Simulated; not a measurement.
**Single-point calculation, with input and output: AlSi2H4O (charge +1)**

- system: AlSi2H4O, charge +1
- method: RKS wB97M-V/def2-TZVPP

The geometry is a minimum found at another level. The geometry comes from this level: PBE0-D4/def2-TZVP.

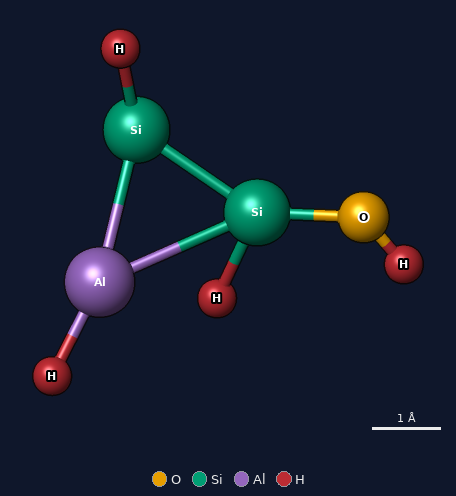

*The structure as given in the input (ball-and-stick view, seen on its broad side). Sticks mark near contacts.*

Bond lengths as drawn: Al–H 1.56 Å, Al–Si 2.36 to 2.57 Å, H–O 0.96 Å, H–Si 1.48 to 1.57 Å, O–Si 1.59 Å and Si–Si 2.18 Å.

## The input
```yaml
crystal:
  periodic: [false, false, false]
  atoms:
    - {symbol: O, position_ang: [-0.368313, 1.704879, -1.565951]}
    - {symbol: Si, position_ang: [-0.095390, 0.701286, -0.362718]}
    - {symbol: Si, position_ang: [0.888878, 0.320207, 1.540614]}
    - {symbol: Al, position_ang: [0.089484, -1.681726, 0.583503]}
    - {symbol: H, position_ang: [-1.116625, 1.719593, -2.170448]}
    - {symbol: H, position_ang: [2.271305, 0.754163, 1.854379]}
    - {symbol: H, position_ang: [-1.204836, -0.395031, -0.220284]}
    - {symbol: H, position_ang: [-0.464504, -3.123361, 0.340904]}
basis:
  gaussian: {orbitals: def2-TZVPP}
total_charge: 1
hamiltonian: {xc: {name: wB97M-V}}
```

Launched with:
```bash
dft run in.yaml --threads 2 --pin off --events-out ev --progress --plain --max-ram 4352MiB
```

## The program's output
```
Functional definition: wB97M-V
  name "wB97M-V"
  cite "Mardirossian & Head-Gordon, J. Chem. Phys. 144, 214110 (2016) doi:10.1063/1.4952647"
  cite "Becke, J. Chem. Phys. 107, 8554 (1997) doi:10.1063/1.475007"
  cite "Vydrov & Van Voorhis, J. Chem. Phys. 133, 244103 (2010) doi:10.1063/1.3521275"
  # Of w^i u^j: cxij and so on, Table III.
  parameter omega = 0.3/bohr
  parameter cx = 0.15
  parameter cx01 = 1.007
  parameter cx10 = 0.259
  parameter css00 = 0.443
  parameter css04 = -1.437
  parameter css10 = -4.535
  parameter css20 = -3.390
  parameter css43 = 4.278
  parameter cos00 = 1.000
  parameter cos10 = 1.358
  parameter cos20 = 2.924
  parameter cos21 = -8.812
  parameter cos60 = -1.390
  parameter cos61 = 9.142
  parameter b = 6.0
  parameter c = 0.01
  gx(w, u) = 1 - cx + cx01*u + cx10*w
  gss(w, u) = css00 + css04*u^4 + css10*w + css20*w^2 + css43*w^4*u^3
  gos(w, u) = cos00 + cos10*w + (cos20 + cos21*u)*w^2 + (cos60 + cos61*u)*w^6
  exchange = spin_sum(e_x_unif_sr(omega)*gx(b97_w, b97_u_x)) + cx*exact_x_sr(omega) + exact_x_lr(omega)
  correlation = spin_sum(e_c_pw_mod_same_spin*gss(b97_w, b97_u_same))
      + integral(e_c_pw_mod_opposite_spin*gos(b97_w_opposite, b97_u_opposite)) + vv10(b, c)
1241 factors; their error is unknown
278 factors; integrals over basis functions are off by at most 1.6e-5 eV
mean field evaluation 1: about -24446.0733 eV, gradient 7.5e1 eV
mean field evaluation 2: about -24432.9861 eV, gradient 1.1e2 eV
mean field evaluation 4: about -24456.0176 eV, gradient 3.3e0 eV
mean field evaluation 8: about -24456.0575 eV, gradient 1.1e-1 eV
mean field evaluation 16: about -24456.0706 eV, gradient 3.1e-4 eV
mean field -24456.07057510 eV, -898.7440167150 hartree, gradient 4.1e-5 eV, S^2 0.000000; 0 other end points of the search recorded, 0 dependent functions left out
reference -24456.07063061 eV, -898.7440187548 hartree; 26, 26 occupied and 187, 187 virtual orbitals, 1241 factors
Total energy: -24456.07063061 eV, -898.7440187548 hartree
```

## Results in brief

```tsv
quantity	value
outcome	converged
total energy	−24456.0706 eV
SCF solution under orbital rotations	stable
hardware	2 threads of Arm Neoverse V2, 95 GiB of memory available, shared host
wall time	14 s (CPU time 26 s)
peak memory	0.53 GiB
```
